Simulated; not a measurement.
## LaSi3Ir (I4mm): heat capacity C_V against temperature, fitted and tested on a withheld row

System: LaSi3Ir (I4mm), 1 La, 3 Si and 1 Ir in the cell. Cell as run: a = 5.756, b = 5.756, c = 5.756 Å, angles 136.6, 136.6, 63.0°, 5 atoms. From the study “LaSi3Ir (I4mm): from the cell to its phonons”.

Method: DFT PBEsol, scalar-relativistic, plane waves, PAW; PAW set soft_1. Settings shared by all rows: cutoff 420 eV, 12×12×12 k-mesh, 4×4×4 q-mesh, Methfessel-Paxton occupations, smearing width 0.2 eV, PAW set soft 1. The program's warnings: phonon interpolation lacks quadrupole term. Spin-orbit coupling is left out, which can matter for the heavy elements here. These are harmonic frequencies at zero temperature: anharmonic shifts, linewidths and thermal expansion are left out.

Harmonic thermodynamic functions per atom, from the density of states. Interpolated from a 4×4×4 q mesh.

The table, with one value held back:

| temperature (K) | heat capacity C_V (J/mol-atom/K) |
| --- | --- |
| 0 | 0.00 |
| 50 | 5.41 |
| 100 | 12.66 |
| 200 | 19.85 |
| 300 | 22.37 |
| 400 | 23.42 |
| 500 | 23.95 |
| 600 | ? |
| 700 | 24.42 |
| 800 | 24.54 |
| 900 | 24.63 |
| 1000 | 24.69 |

Q: What heat capacity C_V should the row at temperature = 600 K hold? Fit a suitable law to the other rows.

**Law.** At high temperature the harmonic heat capacity approaches 3R as C_V = 3R (1 − Θ²/20T² + b/T⁴), a parabola in 1/T², with Θ the second-moment Debye temperature. Only rows above 0.85 × 3R are used. In symbols, C_V = c0 + c1 w + c2 w², w = 10⁴/T², with heat capacity C_V in J/mol-atom/K.

**Fit.** Least squares on 7 rows gives c0 = 24.9432, c1 = -25.9119 and c2 = 24.7824.

| temperature (K) | w | computed | fit | computed − fit |
| --- | --- | --- | --- | --- |
| 300 | 0.11111 | 22.37 | 22.370 | 0.000 |
| 400 | 0.0625 | 23.42 | 23.421 | -0.001 |
| 500 | 0.04 | 23.95 | 23.946 | 0.004 |
| 700 | 0.020408 | 24.42 | 24.425 | -0.005 |
| 800 | 0.015625 | 24.54 | 24.544 | -0.004 |
| 900 | 0.012346 | 24.63 | 24.627 | 0.003 |
| 1000 | 0.01 | 24.69 | 24.687 | 0.003 |

The intercept, 24.94, stands against 3R = 24.94 J/(mol K). From the linear term, Θ = √(−20 × 10⁴ c1 / c0) = 456 K.

**Prediction.** At temperature = 600 K, w = 0.027778, so the law predicts 24.243 J/mol-atom/K. The computed value is 24.24 J/mol-atom/K, within one unit of its last digit of the prediction. The row lies between fitted rows, so this is an interpolation. The miss is of the size of the rounding of the printed values.

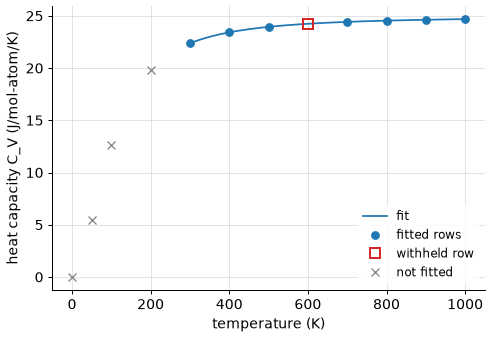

The rows, the fitted law and the withheld row.

Run time: 29 s on 1 × NVIDIA GB200 (shared by up to 2 runs) with 16 threads of Arm Neoverse V2, shared host (DFPT phonons, PBEsol, LaSi3Ir, 5 atoms, k-mesh 12×12×12, cutoff 420 eV, q-mesh 4×4×4).

[Hosts, paths, dates, database ids (printed as entryN), source tags and the programs' standing remarks are cut or masked in the printed files.]
